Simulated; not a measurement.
# doublet NH− at 6 levels

Aim: a comparison of 6 runs (U-r2SCAN/3-21G, UBHLYP/3-21G, U-wB97X/6-311G**, UPBE/6-311G**, UMP2/3-21G, UCCSDT(Q)/3-21G) of doublet NH−. 

The results are computed with an electronic-structure code.

**Experimental background.**

Q: What is the bond length?
A: The isotope-independent Born–Oppenheimer equilibrium distance is 103.606721 ± 0.000013 pm, derived from a Dunham analysis of rotational and ro-vibrational data for NH, ¹⁵NH, ND and ¹⁵ND [1].

Q: What are the rotational constants of ¹⁵ND?
A: Millimetre and submillimetre-wave spectroscopy of a discharge in ¹⁵N₂, D₂ and argon, in a cell cooled by liquid nitrogen, gives B₀ = 261083.4809 ± 0.0096 MHz and B₁ = 253597.797 ± 0.024 MHz, with 1σ statistical errors [1]. Zero-point motion places B₀ about 1.4 % below the equilibrium constant, as half the step from B₀ to B₁ shows.

Q: How large is the spin-spin splitting?
A: For ¹⁵ND in v = 0, the same spectra give the electron spin-spin parameter λ₀ = 27544.852 ± 0.022 MHz [1]; the zero-field splitting D is 2λ.

Q: What are the hyperfine constants?
A: In v = 0 of ¹⁵ND, the Fermi contact constants b_F are −26.519 ± 0.020 MHz for ¹⁵N and −10.062 ± 0.021 MHz for D, and the dipolar constants c are 95.154 ± 0.056 MHz and 14.236 ± 0.078 MHz [1]. The deuterium quadrupole coupling eQq is 0.271 ± 0.093 MHz [1], so its 1σ error is about a third of the value.

Q: Where does NH emit?
A: A peak at 336.0 nm in the optical emission of an Ar/H₂/N₂ hollow cathode discharge is attributed, with reference to earlier work, to the A ³Π–X ³Σ⁻ band [2]. It is the position of an emission band, not a vertical excitation energy.

Sources

[1] "The rotational spectrum of $^{15}$ND. Isotopic-independent Dunham-type analysis of the imidogen radical" (2018, arXiv:1811.02370)
[2] "Generation of Ammonia in a Pulsed Hollow Cathode Discharge Operated in an Ar/H2/N2 Gas Mixture Detected by Fourier Transform Infrared" (2024, doi:10.1021/acssuschemeng.4c08054)

The runs below aren't set against these values.

### 1 The system as given

The species is NH− (2 atoms), meant as a doublet with charge -1. SMILES of the parent species: `[NH]`. The bond length is the one measured for the parent species. That shape belongs to the parent species and isn't relaxed for this state.

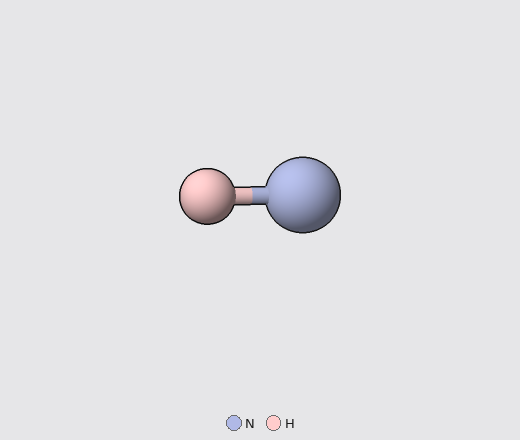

The structure, seen from a chosen angle (nitrogen light blue, hydrogen pink).

### 2 A single-point energy at U-r2SCAN/3-21G (run 1)

The input, molecule.yaml:

```yaml
crystal:
  periodic: [false, false, false]
  atoms:
    - {symbol: N, position_ang: [0.000000, 0.000000, 0.000000]}
    - {symbol: H, position_ang: [0.000000, 0.000000, 1.036210]}
basis:
  gaussian:
    orbitals: 3-21G.json
total_charge: -1
magnetization:
  spin_polarized: true
  initial_magnetization: 1
hamiltonian:
  xc: r2scan
accuracy: high
```

The basis set 3-21G is read from a file made from the Basis Set Exchange's data (not shown).

Started as:

```console
$ dft run molecule.yaml --threads 1 --pin off --max-ram 2610MiB --events-out events.jsonl --progress --plain --runs-dir runs
```

Standard output:

```text
Warning: RAYON_NUM_THREADS=1 ignored (pool sized by the plan → 1); use --threads N
Functional definition: r2SCAN
  name "r2SCAN"
  parameter k0 = 0.174
  parameter k1 = 0.065
  parameter a1 = 4.9479
  exchange = r2scan_x(k0 = k0, k1 = k1, a1 = a1)
  correlation = r2scan_c
210 factors; integrals over basis functions are off by at most 6.8e-9 eV
mean field evaluation 1: about -1490.9449 eV, gradient 6.1e0 eV
mean field evaluation 2: about -1491.0312 eV, gradient 4.7e0 eV
mean field evaluation 4: about -1491.1130 eV, gradient 1.1e-1 eV
mean field evaluation 8: about -1491.1106 eV, gradient 1.9e-3 eV
mean field evaluation 16: about -1491.1106 eV, gradient 2.2e-8 eV
mean field -1491.11061741 eV, -54.7973044788 hartree, gradient 2.2e-8 eV, S^2 0.751437; 1 other end points of the search recorded, 0 dependent functions left out
reference -1491.11061775 eV, -54.7973044912 hartree; 5, 4 occupied and 6, 7 virtual orbitals, 210 factors
Total energy: -1491.11061775 eV, -54.7973044912 hartree
```

It took 1.6 s on 1 thread of Arm Neoverse V1, shared host; peak memory 0.11 GiB.

### 3 A single-point energy at UBHLYP/3-21G (run 2)

molecule.yaml: that of step 2 with these lines changed.

```diff
@@ -8,3 +8,2 @@
     orbitals: 3-21G.json
-total_charge: -1
 magnetization:
@@ -12,4 +11,5 @@
   initial_magnetization: 1
+accuracy: high
+total_charge: -1
 hamiltonian:
-  xc: r2scan
-accuracy: high
+  xc: {name: BHLYP}
```

The basis set 3-21G is read from a file made from the Basis Set Exchange's data (not shown).

Started as:

```console
$ dft run molecule.yaml --threads 1 --pin off --max-ram 2610MiB --events-out events.jsonl --progress --plain --runs-dir runs
```

Standard output:

```text
Warning: RAYON_NUM_THREADS=1 ignored (pool sized by the plan → 1); use --threads N
Functional definition: BHLYP
  name "BHLYP"
  parameter a = 0.5
  exchange = (1 - a)*b88_x + a*exact_x
  correlation = lyp_c
210 factors; integrals over basis functions are off by at most 6.8e-9 eV
mean field evaluation 1: about -1490.9761 eV, gradient 6.8e0 eV
mean field evaluation 2: about -1491.1886 eV, gradient 2.6e0 eV
mean field evaluation 4: about -1491.2144 eV, gradient 8.3e-2 eV
mean field evaluation 8: about -1491.2151 eV, gradient 1.1e-3 eV
mean field evaluation 16: about -1491.2151 eV, gradient 2.4e-8 eV
mean field -1491.21511047 eV, -54.8011445279 hartree, gradient 2.4e-8 eV, S^2 0.751263; 0 other end points of the search recorded, 0 dependent functions left out
reference -1491.21512060 eV, -54.8011449002 hartree; 5, 4 occupied and 6, 7 virtual orbitals, 210 factors
Total energy: -1491.21512060 eV, -54.8011449002 hartree
```

It took 0.42 s on 1 thread of Arm Neoverse V1, shared host.

Runs 3 to 4 aren't shown in full; the table further down has their settings and results.

### 4 The energy at UMP2/3-21G (run 5)

The input, in.yaml:

```yaml
crystal:
  periodic: [false, false, false]
  atoms:
    - {symbol: N, position_ang: [0.000000, 0.000000, 0.000000]}
    - {symbol: H, position_ang: [0.000000, 0.000000, 1.036210]}
basis:
  gaussian:
    orbitals: 3-21G.json
total_charge: -1
magnetization:
  spin_polarized: true
  initial_magnetization: 1
correlation:
  method: mp2
  frozen_orbitals: {H: 0, "N": 1}
accuracy: high
```

The basis set 3-21G is read from a file made from the Basis Set Exchange's data (not shown).

Started as:

```console
$ dft run in.yaml --threads 1 --pin off --max-ram 2610MiB --events-out events.jsonl --progress --plain --runs-dir runs
```

Standard output:

```text
Warning: RAYON_NUM_THREADS=1 ignored (pool sized by the plan → 1); use --threads N
Functional definition: HF
  name "HF"
  exchange = exact_x
  correlation = 0
210 factors; integrals over basis functions are off by at most 6.8e-9 eV
mean field evaluation 1: about -1483.2699 eV, gradient 8.8e0 eV
mean field evaluation 2: about -1483.2743 eV, gradient 8.8e0 eV
mean field evaluation 4: about -1483.6823 eV, gradient 6.9e-1 eV
mean field evaluation 8: about -1483.6849 eV, gradient 6.7e-4 eV
mean field evaluation 16: about -1483.6849 eV, gradient 2.3e-4 eV
mean field -1483.68485768 eV, -54.5244128419 hartree, gradient 5.8e-8 eV, S^2 0.753201; 2 other end points of the search recorded, 0 dependent functions left out
1 core orbitals not correlated: weight in the atoms' cores, before any rotation towards them, 1.000 or more for the frozen orbitals, at most 0.000 for the correlated occupied ones
reference -1483.68485768 eV, -54.5244128419 hartree; 4, 3 occupied and 6, 7 virtual orbitals, 210 factors
second order -1.97823829 eV of doubles, -0.00000000 eV of singles
Total energy: -1485.66309597 eV, -54.5971117583 hartree
```

Wall time 0.08 s (1 thread of Arm Neoverse V1, shared host).

### 5 The energy at UCCSDT(Q)/3-21G (run 6)

The input, input.yaml:

```yaml
crystal:
  periodic: [false, false, false]
  atoms:
    - {symbol: "N", position_ang: [0.000000, 0.000000, 0.000000]}
    - {symbol: H, position_ang: [0.000000, 0.000000, 1.036210]}
basis:
  gaussian:
    orbitals: 3-21G.json
total_charge: -1
magnetization:
  spin_polarized: true
  initial_magnetization: 1
correlation:
  method: ccsdt_q
  frozen_orbitals: {H: 0, "N": 1}
accuracy: high
scf:
  omitted_lower_state_checks: [cluster_reference, increment]
```

The basis set 3-21G is read from a file made from the Basis Set Exchange's data (not shown).

Started as:

```console
$ dft run input.yaml --threads 1 --pin off --max-ram 2610MiB --events-out events.jsonl --progress --plain --runs-dir runs
```

Standard output (excerpt; [...] marks lines left out):

```text
Warning: RAYON_NUM_THREADS=1 ignored (pool sized by the plan → 1); use --threads N
Functional definition: HF
  name "HF"
[...]
210 factors; integrals over basis functions are off by at most 6.8e-9 eV
[...]
mean field -1483.68485768 eV, -54.5244128419 hartree, gradient 5.8e-8 eV, S^2 0.753201; 2 other end points of the search recorded, 0 dependent functions left out
1 core orbitals not correlated: weight in the atoms' cores, before any rotation towards them, 1.000 or more for the frozen orbitals, at most 0.000 for the correlated occupied ones
reference -1483.68485768 eV, -54.5244128419 hartree; 4, 3 occupied and 6, 7 virtual orbitals, 210 factors
second order -1.97823829 eV of doubles, -0.00000000 eV of singles
cycle   1  -2.17265045 eV  change   -1.9e-1 eV  update   3.1e-2
[...]
cycle  21  -2.28294425 eV  change   1.7e-10 eV  update  2.9e-10
perturbative correction -0.00157078 eV, -0.0000577250 hartree
Total energy: -1485.96937270 eV, -54.6083672206 hartree
Checks for a lower state left out: cluster_reference, increment
```

Run time: 1.9 s. Hardware: 1 thread of Arm Neoverse V1, shared host.

### 6 Overview of the runs

```tsv
run	level	frozen core orbitals	energy (Eh)	⟨S²⟩	wall time
1	U-r2SCAN/3-21G	–	-54.797304	0.751	1.6 s
2	UBHLYP/3-21G	–	-54.801145	0.751	0.42 s
3	U-wB97X/6-311G**	–	-55.182865	0.753	3 s
4	UPBE/6-311G**	–	-55.128537	0.752	0.8 s
5	UMP2/3-21G	1	-54.597112	0.753	0.08 s
6	UCCSDT(Q)/3-21G	1	-54.608367	0.753	1.9 s
```

### 7 Summary of results

| quantity | value |
| --- | --- |
| run 6: total energy | -54.60837 Eh |
| run 6: correlation energy (1 core orbital frozen) | -84.0 mEh |
| run 6: ⟨S²⟩ of the reference determinant | 0.753 |
| run 6: T1 diagnostic | 0.005 |

In words: Totals of different functionals can't be ranked against each other. All runs together took 7.8 s, the longest 3 s.
